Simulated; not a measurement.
**Where Zr_Sn puts its levels in the gap of SnO2 (P4_2/mnm)**

Charge states of Zr_Sn in SnO2 (P4_2/mnm), set against the band edges. Model: a cell of 72 host atoms with 1 Sn taken out and 1 Zr put in.

Calculated with an electronic-structure code; place-levels on r2SCAN runs: charge-transition levels and formation energies with image-charge correction and potential alignment at the atomic sites; PAW set soft_1.

Experimental background.

“Study on the Photocatalytic Properties of Flower-Shaped SnO2” (2022, pmc:9565917) quotes from earlier work for SnO2, rutile (bulk crystal): band gap (experimental gap quoted from earlier work) 3.6 eV [literature value quoted in passing in the paper's theory part; sample, method and …].

This is a report of a sequence of runs, with most program output left out.

## 1. Starting point

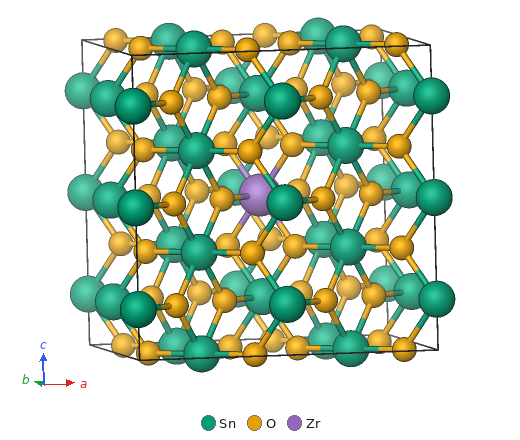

Start, viewed slightly off an axis; tin teal, oxygen orange, zirconium purple. Some periodic images of atoms are drawn too.

The cell holds 72 atoms: 23 Sn, 48 O and 1 Zr. Cell: a = 9.516 Å, b = 9.516 Å, c = 9.602 Å, α = 90.0°, β = 90.0°, γ = 90.0°. It derives from SnO2 (space group P4_2/mnm). Nearest the centre at fractional (0.500, 0.500, 0.667): Zr68 at 0.00 Å, O71 at 2.06 Å, O18 at 2.06 Å, O28 at 2.07 Å, O45 at 2.07 Å, O34 at 2.07 Å, O51 at 2.07 Å, Sn62 at 3.20 Å.

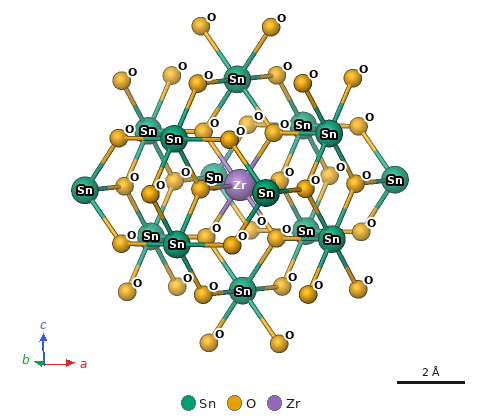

The atoms within 5 Å of the centre.

As a file:

Known beforehand: the electronic dielectric constant, (4.60, 4.60, 4.91), and the static one, (13.48, 13.48, 10.42), from a response run on this crystal (DFPT, PBEsol) at that run's own cell.

The cell's shortest repeat is 9.5 Å.

## 2. Charge states

Levels follow from differences of total energies between charge states, each relaxed by itself.

Each atom starts 0.05 Å or so off its site in a random direction: a symmetric start keeps its symmetry, and would miss off-centre moves and Jahn–Teller distortions. Forces are taken at one point at (¼, ¼, ¼). The cell holds 1 electron more than the neutral one, with a uniform background that keeps it neutral on the whole. The electron count is odd, so at least one spin is unpaired; this run locks the moment at 1 μB.

The sampling was tested on the host first: at the k-points planned (1x1x1 shifted 0.25 0.25 0.25) its energy lies 0.000 eV an atom from the dense-mesh value, under the bound of 0.02 eV set for this test; that bounds the host's error, not the defect's.

One of the inputs; charge, spin and start change from state to state.

qm1_M1.relax/input.yaml reads:

```yaml
crystal:
  lattice:
    - [4.75775154, 0.0, 0.0]
    - [0.0, 4.75775154, 0.0]
    - [0.0, 0.0, 3.20068146]
  atoms:
    - { symbol: Sn, position: [0.5, 0.5, 0.5] }
    - { symbol: Sn, position: [0.0, 0.0, 0.0] }
    - { symbol: O, position: [0.19405723, 0.80594277, 0.5] }
    - { symbol: O, position: [0.80594277, 0.19405723, 0.5] }
    - { symbol: O, position: [0.30594277, 0.30594277, 0.0] }
    - { symbol: O, position: [0.69405723, 0.69405723, 0.0] }
  supercell: [2, 2, 3]
  defects: [{ substitution: { at: 67, symbol: Zr } }]
total_charge: -1
basis:
  ecutwfc: 500
  xc_grid: 2
hamiltonian:
  xc: r2scan
  pseudopotentials: { kind: paw, paw: { folder: soft_1 } }
kpoints:
  mp_grid: { grid: [1, 1, 1], shift: [0.25, 0.25, 0.25] }
magnetization:
  spin_polarized: true
  initial_magnetization: 1
  spin_locking: { lock_magnetization: hard }
scf:
  occupations: { method: fixed }
  max_iter: 60
output:
  forces: true
  charged_corrections: { epsilon: [4.6, 4.6, 4.91], static_epsilon: [13.48, 13.48, 10.42] }
relax:
  f_tol: 0.02
  max_steps: 80
  random_displacement: { amplitude: 0.05, seed: 8767 }
checkpoint:
  write: "../qm1_M1.relax.run"
  compress: false
  write_wavefunctions: true
  write_every: 100000
```

Run with:

```sh
> dft run input.yaml --threads 4 --pin off --max-ram 15073MiB --backend cpu --events-out ev --progress --plain --runs-dir out
```

Defect states can disperse in a cell of this size, so the energy is taken again at a 2×2×2 shifted mesh, on the relaxed structure.

The run of this state that the levels use, under r2SCAN:

qm1_M1.point/input.yaml reads:

```yaml
crystal:
  checkpoint: "../qm1_M1.relax.run"
  host: checkpoint
total_charge: -1
basis:
  ecutwfc: 500
  xc_grid: 2
hamiltonian:
  xc: r2scan
  pseudopotentials: { kind: paw, paw: { folder: soft_1 } }
kpoints:
  mp_grid: { grid: [2, 2, 2], shift: [0.5, 0.5, 0.5] }
magnetization:
  spin_polarized: true
  initial_magnetization: 1
  spin_locking: { lock_magnetization: hard }
scf:
  occupations: { method: fermi_dirac, width: 0.01 }
  max_iter: 60
output:
  forces: true
  eigenvalues: true
  charged_corrections:
    epsilon: [4.6, 4.6, 4.91]
    static_epsilon: [13.48, 13.48, 10.42]
    defect_position: [0.5, 0.5, 0.666667]
  eigenstates: { localisation: true }
  populations: true
  efg: {}
  band_densities: [{ bands: [v1, v1] }, { bands: [c1, c1] }]
  write_density: true
  write_potential: true
  volumetric_format: npy
  elf: true
checkpoint:
  read: "../qm1_M1.relax.run"
  write: "../qm1_M1.point.run"
  compress: false
  write_wavefunctions: false
  write_every: 100000
```

Relaxations under r2SCAN at one point at (¼, ¼, ¼); times on 4 threads of Arm Neoverse V1, shared host:

```tsv
charge	moment (μB)	occupations	outcome	steps	largest displacement against the far atoms (Å)	time
−1	1	fixed	converged	5	0.03	7.2 min
0	0	fixed	converged	5	0.03	2.9 min
+1	1	fixed	converged	4	0.03	5.8 min
```

Single points under r2SCAN at a 2×2×2 shifted mesh; times on 4 threads of Arm Neoverse V1, shared host:

```tsv
charge	moment (μB)	occupations	outcome	time
−1	1	fermi-dirac	converged	7.9 min
0	0	fermi-dirac	converged	3 min
+1	1	fermi-dirac	converged	7.3 min
```

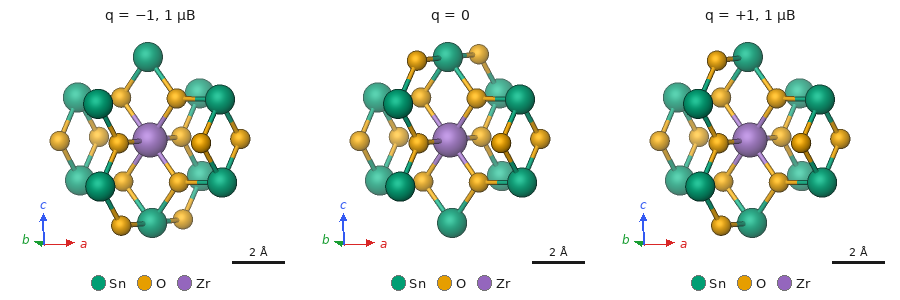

The structures near the centre after relaxation with r2SCAN, by charge.

Distances (Å) from Zr68 to the nearest atoms after relaxation with r2SCAN:

```tsv
charge	moment (μB)	1.	2.	3.	4.	5.	6.
−1	1	O 2.08	O 2.08	O 2.09	O 2.09	O 2.09	O 2.09
0	0	O 2.09	O 2.09	O 2.09	O 2.09	O 2.09	O 2.09
+1	1	O 2.09	O 2.09	O 2.10	O 2.10	O 2.10	O 2.10
```

## 3. Placing the levels, r2SCAN

A charged cell interacts with its images and the background, and its potential has another zero than the host's. place-levels removes the first by a point-charge model, screened by the static dielectric constant since the ions have relaxed around the charge, and the second by comparing potentials at atoms far from the defect.

The host is a run of the defect-free crystal in the same cutoffs, grids and k-points, so that basis and sampling errors cancel in part in the differences. The host is run in a cell of 6 atoms on a matching mesh. Its band edges are searched through the zone by a band path, so the gap is smaller than, or equal to, that on the mesh. Chemical potentials are energies per atom of Sn (alpha-Sn (diamond)) and Zr (hcp), run with the same functional and cutoff.

levels.point.yaml reads:

```yaml
host:
  run: host.point.run
states: [qm1_M1.point.run, q0.point.run, qp1_M1.point.run]
geometry_from:
  qm1_M1.point.run: qm1_M1.relax.run
  q0.point.run: q0.relax.run
  qp1_M1.point.run: qp1_M1.relax.run
  host.point.run: host.relax.run
chemical_potentials:
  Sn:
    energy: -6038.703821
    dataset: <sha256 of the dataset>
  Zr:
    energy: -4195.051571
    dataset: "<sha256 of the dataset>"
epsilon: [4.6, 4.6, 4.91]
static_epsilon: [13.48, 13.48, 10.42]
vertical:
  - { from: qm1_M1.point.run, to: qm1_M1.point_neutral.run }
  - { from: qp1_M1.point.run, to: qp1_M1.point_neutral.run }
```

Run with:

```sh
> dft place-levels levels.point.yaml -- --threads 4 --pin off --max-ram 15073MiB
```

Elapsed: 0.45 s, on 4 threads of Arm Neoverse V1, shared host.

Levels between the charges placed, in eV above the valence top:

```tsv
	gap (eV)	(+1/0)	(0/−1)
r2SCAN	1.80	0.00	1.81
```

Corrections by state:

```tsv
charge	moment (μB)	image terms and alignment (eV)	band filling (eV)	ε used	over the lowest of its charge, as the program ranks them, band filling apart (eV)
+1	1.0	0.104	-0.236	principal values (10.42, 13.48, 13.48)	0.000
0	0.0	0.000	-	-	0.000
−1	1.0	0.047	-1.230	principal values (10.42, 13.48, 13.48)	0.000
```

The charged structures listed were also run neutral, and place-levels reads from each pair, by the potential or the spins, how wide the charge is by which they differ; that can be the carrier of either run.

```tsv
charge	rms radius (Å)	spread where it is widest against the cell (Å)	wide from (Å)	reading
+1	7.9	4.60	1.65	wide
−1	6.5	3.94	1.66	wide
```

The neutral runs of these pairs need not share the spin of the lowest neutral state, and very wide values only mean spread over the cell.

From the program's caveats on the states, each cut to its opening words:

- charge +1 (1 μB): it parts from the run at its places by a charge that spreads by about 4.6 Å along one vector (1.6 Å or more is wide), by its potential at epsilon [4.6, 4.6, [...]
- charge +1 (1 μB): a band-filling correction moves a carrier to the host's band edge, which changes its energy by -0.236 eV
- charge +1 (1 μB), −1 (1 μB): flagged: stability check not made
- charge −1 (1 μB): it parts from the run at its places by a charge that spreads by about 3.9 Å along one vector (1.7 Å or more is wide), by its potential at epsilon [4.6, 4.6, [...]
- charge −1 (1 μB): a band-filling correction moves a carrier to the host's band edge, which changes its energy by -1.230 eV

The host's formation energy from the elements is -1.867 eV per atom; it sets how far the chemical potentials can move.

Formation energies (eV), O-rich (Δμ(O) = 0.00 eV, Δμ(Sn) = -5.60 eV, Δμ(Zr) = 0.00 eV):

```tsv
charge	Fermi level at the valence top	at the conduction bottom
+1	-10.79	-8.99
0	-10.79	-10.79
−1	-8.98	-10.78
```

Formation energies (eV), Sn-rich (Δμ(Sn) = 0.00 eV, Δμ(O) = -2.80 eV, Δμ(Zr) = 0.00 eV):

```tsv
charge	Fermi level at the valence top	at the conduction bottom
+1	-5.18	-3.39
0	-5.19	-5.19
−1	-3.38	-5.17
```

## 4. Effect of the sampling

The relaxations' own energies give the levels at their sampling, for comparison.

levels.relax_mesh.yaml reads:

```yaml
host:
  run: host.relax.run
states: [qm1_M1.relax.run, q0.relax.run, qp1_M1.relax.run]
chemical_potentials:
  Sn:
    energy: -6038.703821
    dataset: <sha256 of the dataset>
  Zr:
    energy: -4195.051571
    dataset: "<sha256 of the dataset>"
```

Run with:

```sh
> dft place-levels levels.relax_mesh.yaml -- --threads 4 --pin off --max-ram 15073MiB
```

The job ended after 0.14 s (4 threads).

Levels between neighbouring charges, in eV above the valence top:

```tsv
	gap (eV)	(+1/0)	(0/−1)
one point at (¼, ¼, ¼)	1.80	-0.01	1.81
a 2×2×2 shifted mesh	1.80	0.00	1.81
```

Going from one point at (¼, ¼, ¼) to a 2×2×2 shifted mesh moves formation energies against the elements by up to 0.00 eV; band-filling terms, which differ between samplings, are in these energies.

## 5. Results

```
gap of the host                                                          : 1.80 eV (r2SCAN)
level (plus 1/0)                                                         : 0.00 eV below the valence top (-0.24 eV above the valence top without the band-filling term)
level (0/minus 1)                                                        : 1.81 eV above the valence top, past the conduction bottom (3.04 eV above the valence top without the band-filling term)
lowest of the charges placed, just above the valence top (0.02 eV)       : 0
lowest of the charges placed, just below the conduction bottom (0.02 eV) : 0
lowest formation energy at mid-gap of the charges run, O-rich            : -10.79 eV
lowest formation energy at mid-gap of the charges run, Sn-rich           : -5.19 eV
```

Of the charges placed (−1, 0 and +1), 0 is the lowest from 0.02 eV above the valence top to 0.02 eV below the conduction bottom, a gap of 1.80 eV. States placed: +1 at 1 μB; 0 at 0 μB; −1 at 1 μB. Other spin states or structures, where not listed, weren't placed. The program finds carriers beyond a band edge of the host and adds a band-filling term at charge −1 (-1.23 eV) and +1 (-0.24 eV); steps to such a charge show no bound level, and a defect level inside a band would be read the same way. Zr is taken at its element; compounds, which aren't counted here, bound the chemical potentials and would shift these formation energies. The lowest formation energy (O-rich and Sn-rich) is negative across the gap, so the defect would form by itself: these chemical potentials lie beyond what competing compounds allow, or the host is unstable against it. Going from one point at (¼, ¼, ¼) to a 2×2×2 shifted mesh moves formation energies against the elements by up to 0.00 eV; band-filling terms, which differ between samplings, are in these energies. Keep in mind: r2SCAN makes the gap too small and tends to spread out bound carriers; where a gas molecule sets a chemical potential or the host's formation energy, its binding is uncorrected; spin–orbit coupling, which can matter with heavy atoms, is left out.

Calculation against experiment:

```
                             quantity  measured           r2SCAN
band gap (least gap of the host) (eV)       3.6  1.80 (-1.80 eV)
```

Measured values from pmc:9565917 (2022).

How well it matches: The band gap is off by -1.80 eV. Local and semilocal functionals usually give gaps below the measured ones. Spin-orbit coupling, left out here, can change the gap with such heavy elements. Zero-point and thermal motion shift the measured gap.

[Logs are printed without paths, hosts, clocks, repeated set-up lines and the standing remarks that a program may print on its own settings, such as how far it seeks lower states.]

[Hosts, paths, dates, database ids (printed as entryN), source tags and the programs' standing remarks are cut or masked in the printed files.]

[Where a table of states has a column of steps, it counts the stored structures, which are thinned; the runs took as many ionic steps or more.]

[A defect's name tells the site on which it was built; relaxed atoms can leave that site.]

[For some hosts the program warned that the k-mesh of the response run may be too coarse for force constants and the static dielectric constant; such warnings are not shown here.]
